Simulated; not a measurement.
# In2O3 (R-3c): Br_O, q = 0, part 2 of 2

Aim: the structure, spin and electronic states of Br_O in In2O3 (R-3c) with charge 0. The model is a cell of 80 host atoms with 1 O taken out and 1 Br put in.

Plane-wave PAW DFT, r2SCAN; relaxation and single points of a defect supercell.

So far: Starting point; Geometry, r2SCAN.

### Step 2. Geometry, r2SCAN (continued)

Level of this step: plane-wave PAW DFT, r2SCAN; relaxation of all atoms of a defect supercell; PAW set soft_1.

Relaxation path:

```
step  energy less that of the first step (eV)  largest force component (eV/Å)
   1                                   0.0000                          9.0618
   2                                  -5.1804                          2.8049
   3                                  -6.8310                          0.6646
   4                                  -7.0459                          0.0321
   5                                  -7.0459                          0.0318
   6                                  -7.0471                          0.0026
```

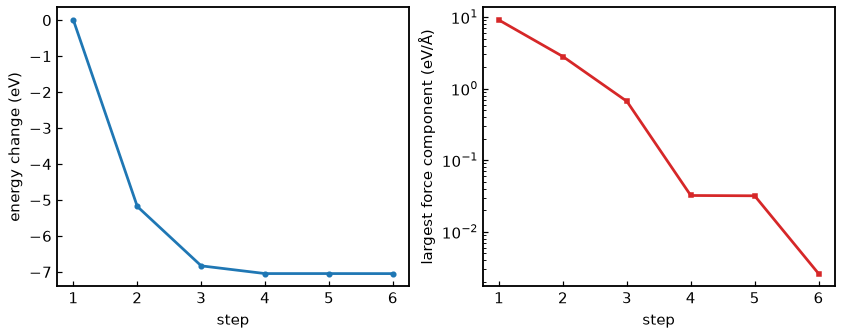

Energy and largest force along the relaxation.

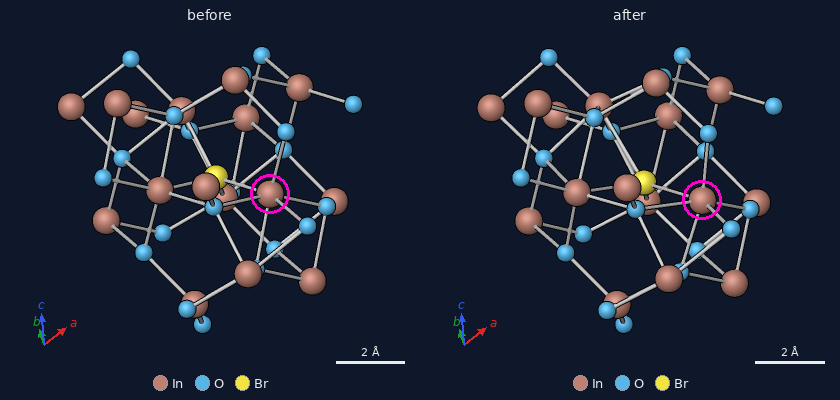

Before and after: the atoms that start within 5 Å of the centre. In53, which moves most, is ringed if it is among them.

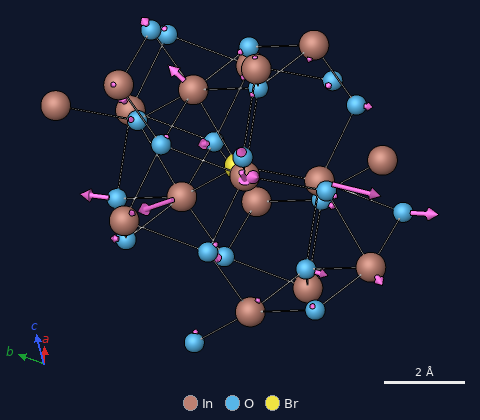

Displacements in the relaxation from the typed sites near the centre, exaggerated, the mean shift taken out; the longest in the cell stands for 0.48 Å.

The atoms that moved most (Å, from the sites as typed, ahead of the random displacement, the mean shift of all atoms taken out):

```
atom      dx      dy      dz  length
In53   0.408   0.024  -0.248   0.478
In74  -0.183   0.365   0.249   0.478
 O79   0.182  -0.124  -0.196   0.295
 O70  -0.199   0.095   0.196   0.295
Br55   0.121   0.211   0.000   0.243
In11  -0.020  -0.152  -0.161   0.222
In12  -0.121  -0.093   0.160   0.221
In22  -0.140   0.067   0.026   0.158
```

The largest force component ends at 0.0026 eV/Å, within the tolerance of 0.02 eV/Å. The energy fell by 7.05 eV, counted from the randomly displaced start.

Neighbours of Br55 at the end:

```
atom  distance (Å)
In74         2.488
In53         2.488
In11         2.652
In12         2.652
 O37         3.029
  O6         3.029
 O18         3.036
 O38         3.037
 O50         3.074
 O59         3.074
```

### Step 3. Levels and charges at this geometry

Defect states can disperse in a cell of this size, so the energy is taken again at a 2×2×2 shifted mesh, on the relaxed structure. This run also reports how far each state near the gap is spread, and the spin density at the nuclei.

The sampling is now a 2×2×2 shifted mesh.

The input, q0_M1.point/input.yaml:

```yaml
crystal:
  checkpoint: "../q0_M1.relax.run"
  host: checkpoint
basis:
  ecutwfc: 500
  xc_grid: 2
hamiltonian:
  xc: r2scan
  pseudopotentials: { kind: paw, paw: { folder: soft_1 } }
kpoints:
  mp_grid: { grid: [2, 2, 2], shift: [0.5, 0.5, 0.5] }
magnetization:
  spin_polarized: true
  initial_magnetization: 1
  spin_locking: { lock_magnetization: hard }
scf:
  occupations: { method: fermi_dirac, width: 0.01 }
  max_iter: 100
output:
  forces: true
  eigenvalues: true
  charged_corrections:
    epsilon: [5.22, 5.22, 4.98]
    static_epsilon: [12.14, 12.14, 15.15]
    defect_position: [0.523294, 0.375, 0.726706]
  eigenstates: { localisation: true }
  populations: true
  efg: {}
checkpoint:
  read: "../q0_M1.relax.run"
  write: "../q0_M1.point.run"
  compress: false
  write_wavefunctions: false
  write_every: 100000
```

On the command line:

```sh
dft run input.yaml --threads 4 --pin off --max-ram 15073MiB --backend cpu --events-out ev --progress --plain --runs-dir out
```

Numbers of over 12 decimals in the logs are rounded to 6 here.

The program printed:

```text
[...]
crystal.checkpoint: the structure is that of <dir>, a `relax` run, at its step 6: its result, under r2scan at a charge of 0 e; 80 atoms read, 0 with a starting moment; crystal.structure_sha256 for this input is
In: output.efg is read without spin–orbit coupling, which moves field gradients at and beside such atoms by some per cent and up to a factor of two; PAW files take it under magnetization.noncollinear and magnetization.spin_orbit
[...]
Crystal: 80 atoms, lattice volume = 1020.616 Å³
Basis set: ecut = 500 eV, 25859 PW (Γ), exchange–correlation on 180×180×180 points (8 copies of the dense FFT grid, shifted against one another)
Bands: 433, of which v1, the nominal top of the filled ones, is band 353 counted from 1 (352 counted from 0)
Symmetry: 1 space group operations
[...]
k-points: 4 of 8 (time reversal used)
[...]
Stability of the state it starts from, as read at its close in the collinear treatment: not read, because the mixer in use, unlike msr1, does not test its closes by its own steps (another_mixer); its run was given moments
Starting moments: Σ|m| = 1 μB on 80 of 80 sites; this step starts from the density that it was given
[...]
SCF iter   8: F=-209115.394222 eV  HF=-209115.394222 eV  |F-HF|=1.77e-8  |Δ(HF+E_count)|=   1.38e-7  Δρ=7.72e-7 (↑7.72e-7 ↓6.40e-7)  dr2=1.54e-8  dr2_τ=2.18e-10  dr2_m=3.67e-10  M=1.000 μB ∫|m|=1.056 μB  ethr=1.42e-11  ⟨swp⟩=3.0  Hψ=8765  notcnv=0
SCF 1 converged in 8 iterations: F = -209115.394222 eV  dr2 = 1.54e-8
[...]
this state was not tested for a lower state beside it, because the mixer in use, unlike msr1, does not test its closes by its own steps (another_mixer; see scf.mixing.algorithm and scf.lower_state_search)
SCF converged after 8 iterations
Magnetization: 1.0000 μB (353.0000 up, 352.0000 down)
Absolute magnetization: 1.0304 μB (∫|ρ↑−ρ↓|, with the PAW one-centre terms)
[...]
Per-site moments (μB) at R_I (Å): [(0.00333089, 0.874467), (0.00430729, 0.878364), (0.00311559, 0.866736), [... 77 left out ...]
Free energy (F): -209115.394222 eV
[...]
Internal energy: -209115.394222 eV  (E = F + TS)
E sigma→0 (E₀):  -209115.394222 eV
Fermi energy:    11.440504 (↑ 12.213794, ↓ 9.828036) eV
[...]
--- Forces (eV/Å), atoms counted from 1 ---
  atom   1  In     0.00153978     0.00065663    -0.00162067
  atom   2  In     0.00142469    -0.00141670     0.00084406
  [... 3 atoms left out ...]
  atom   6  O     -0.01140230     0.02261334     0.00430286
  [... 4 atoms left out ...]
  atom  11  In     0.00329580     0.00212543    -0.00771518
  atom  12  In     0.00017831     0.00390897     0.00811281
  [... 5 atoms left out ...]
  atom  18  O      0.01413916     0.01570229    -0.00349172
  atom  19  O     -0.01914091     0.00117836     0.00093022
  [... 17 atoms left out ...]
  atom  37  O      0.02514399     0.00201050    -0.00327683
  atom  38  O      0.00631283     0.02004183     0.00327565
  [... 14 atoms left out ...]
  atom  53  In    -0.00029377    -0.00508746    -0.00680958
  [... 1 atom left out ...]
  atom  55  Br    -0.00806049    -0.01467162     0.00025160
  [... 18 atoms left out ...]
  atom  74  In    -0.00410131    -0.00178903     0.00648707
  [... 6 atoms left out ...]
  max |Σ_I F_I| component: 8.34e-4 eV/Å
--- PAW observables at the nuclei: V_zz in 10²¹ V/m², potentials from the cell's mean, atoms counted from 1 ---
  [... 10 lines on atoms farther from the defect left out ...]
  atom   6  O  V_zz =    +3.538454   η = 0.8955   by run symmetry: allowed
            electrostatic potential = -627.753424 V   contact ρ = 2156.906517 e/Å³   contact ρ_s (e/Å³): all electrons +0.377513, valence +0.373288
  [... 8 lines on atoms farther from the defect left out ...]
  atom  11  In V_zz =    +9.180519   η = 0.6733   by run symmetry: allowed
[...]
atom  12  In V_zz =    +9.171659   η = 0.6736   by run symmetry: allowed
[...]
atom  18  O  V_zz =    -4.542850   η = 0.5629   by run symmetry: allowed
[...]
atom  19  O  V_zz =    -4.133284   η = 0.7661   by run symmetry: allowed
[...]
atom  37  O  V_zz =    +3.538467   η = 0.8950   by run symmetry: allowed
[...]
atom  38  O  V_zz =    -4.543052   η = 0.5624   by run symmetry: allowed
[...]
atom  53  In V_zz =    +6.845434   η = 0.5110   by run symmetry: allowed
[...]
atom  55  Br V_zz =   +12.746673   η = 0.9813   by run symmetry: allowed
[...]
atom  74  In V_zz =    +6.841478   η = 0.5106   by run symmetry: allowed
[...]
--- Band table (eV; the first three rows and the last of 8) ---
[...]
[... further k-points left out ...]
--- Löwdin populations: 80 sites ---
  site symbol       q [e]    m [muB]
     0     In     11.7516     0.0163
     1     In     11.7593     0.0195
  [... 3 atoms left out ...]
     5      O      6.7883     0.0092
  [... 4 atoms left out ...]
    10     In     11.8299     0.0212
    11     In     11.8299     0.0212
  [... 5 atoms left out ...]
    17      O      6.7900     0.0093
    18      O      6.7851     0.0092
  [... 17 atoms left out ...]
    36      O      6.7883     0.0092
    37      O      6.7900     0.0093
  [... 14 atoms left out ...]
    52     In     11.8662     0.0167
  [... 1 atom left out ...]
    54     Br      6.8666     0.0078
  [... 18 atoms left out ...]
    73     In     11.8662     0.0166
  [... 6 atoms left out ...]
  spilling = 0.003724 (of n_electrons = 705.000000)
```

It took 3.1 min on 4 threads of Intel Xeon 6975P-C (Granite Rapids), shared host; peak memory 11 GiB.

Reading the cycles: dr2 is the Hartree energy of the density residual (eV), the measure of convergence; HF is the Harris–Foulkes estimate of the energy, which meets the free energy F at convergence.

Under r2SCAN at a 2×2×2 shifted mesh the largest force component on this structure is 0.03 eV/Å.

From eigenstates.tsv, first k-point; energies on the run's zero. The participation number counts the atoms that a state is spread over, of 80; bands count from 0.

```
spin  band  energy (eV)  occupation  participation  largest share on  share
down   346        8.620        1.00           48.3                O6   0.03
down   347        8.628        1.00           46.3               O15   0.04
down   348        8.646        1.00           32.4               O47   0.07
down   349        8.660        1.00           40.4               O68   0.04
down   350        8.664        1.00           44.0               O69   0.04
down   351        8.688        1.00           30.2               O47   0.07
down   352       10.953        0.00           79.4              In11   0.02
down   353       12.767        0.00           79.2              In11   0.02
down   354       13.965        0.00           52.7              In11   0.06
down   355       14.042        0.00           68.3              In54   0.02
down   356       14.098        0.00           68.4              In33   0.03
  up   347        8.611        1.00           46.4               O15   0.04
  up   348        8.629        1.00           32.0               O47   0.07
  up   349        8.642        1.00           39.6               O68   0.04
  up   350        8.646        1.00           43.6               O69   0.05
  up   351        8.670        1.00           29.7               O47   0.07
  up   352       10.916        1.00           79.4              In11   0.02
  up   353       12.733        0.00           79.2              In11   0.02
  up   354       13.927        0.00           52.1              In11   0.06
  up   355       14.006        0.00           68.2              In54   0.02
  up   356       14.062        0.00           68.3              In33   0.03
  up   357       14.133        0.00           60.3              In12   0.03
```

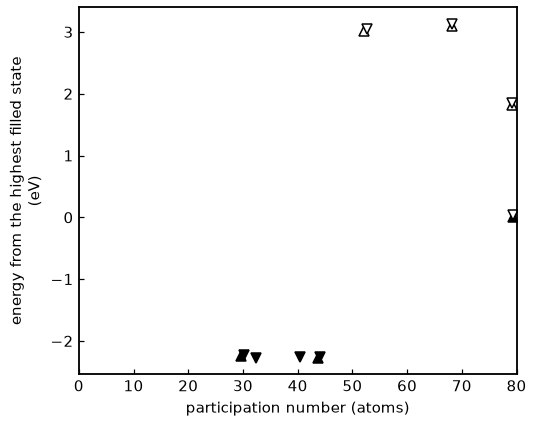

States next to the filling edge at the first k-point: energy against spread. Filled marks are occupied, open marks empty; triangles up and down are the spins.

Valence electrons by atom (Löwdin), nearest atoms first, with the excess over far atoms of the same element, which can also hold differences between inequivalent host sites (the log counts sites from 0):

```
atom  distance from the centre (Å)  electrons  excess
Br55                          0.25      6.867       -
In12                          2.47     11.830   0.077
In11                          2.47     11.830   0.077
In74                          2.60     11.866   0.114
In53                          2.61     11.866   0.114
 O37                          2.81      6.788   0.002
  O6                          2.81      6.788   0.002
 O38                          2.98      6.790   0.004
```

The atoms' spheres hold 0.51 of the 1 μB, none over 0.01 μB.

Contact couplings A = (2/3) μ0 ge μB gN μN ρs / (2S h), for each element's most abundant magnetic isotope:

```
atom  isotope  distance from the centre (Å)  contact spin density (e/Å³)  A (MHz)
In11    115In                          2.47                         2.99    436.8
In12    115In                          2.47                         2.99    436.6
In33    115In                          3.62                         2.93    428.5
In44    115In                          3.63                         2.93    428.4
 In2    115In                          3.78                         2.93    427.4
In51    115In                          3.79                         2.93    427.4
In54    115In                          4.55                         2.73    399.0
In73    115In                          4.55                         2.73    399.0
In41    115In                          4.20                         2.67    390.4
In42    115In                          4.20                         2.67    390.3
```

### Step 4. What came out

```
charge                                                                 : 0
total moment                                                           : 1.00 μB, locked in the input
energy gained in the first finished relaxation of this state as set up : 7.05 eV, from the randomly displaced start
largest displacement from the ideal sites                              : 0.48 Å
neighbours of Br55                                                     : In 2.49, In 2.49, In 2.65, In 2.65, O 3.03, O 3.03, O 3.04, O 3.04, O 3.07, O 3.07 Å
move of Br55 off its site                                              : 0.24 Å
states at the filling edge                                             : highest filled above lowest empty
```

What this shows: At charge 0 the cell relaxes by 7.05 eV from its start (a figure that depends in part on that start) in its first finished relaxation; after the last one (r2SCAN) atoms stand up to 0.48 Å from the ideal sites. The energy fell by 7.047 eV from the randomly displaced start; against the sites as typed, In53 ends farthest off, by 0.48 Å, once the mean shift is taken out. Under r2SCAN at a 2×2×2 shifted mesh, the highest filled level lies above the lowest empty one, over k-points or spin channels, under a smearing of 0.01 eV. Under r2SCAN the spin or a carrier reads as spread out; as far as it is, those hyperfine couplings shrink as the cell grows and aren't those of a centre alone. What this leaves open: r2SCAN makes the gap too small and tends to spread out bound carriers; spin–orbit coupling, which can matter with heavy atoms, is left out.

[Logs are printed without paths, hosts, clocks, repeated set-up lines and the standing remarks that a program may print on its own settings, such as how far it seeks lower states.]

[Hosts, paths, dates, database ids (printed as entryN), source tags and the programs' standing remarks are cut or masked in the printed files.]

[A defect's name tells the site on which it was built; relaxed atoms can leave that site.]

[For some hosts the program warned that the k-mesh of the response run may be too coarse for force constants and the static dielectric constant; such warnings are not shown here.]
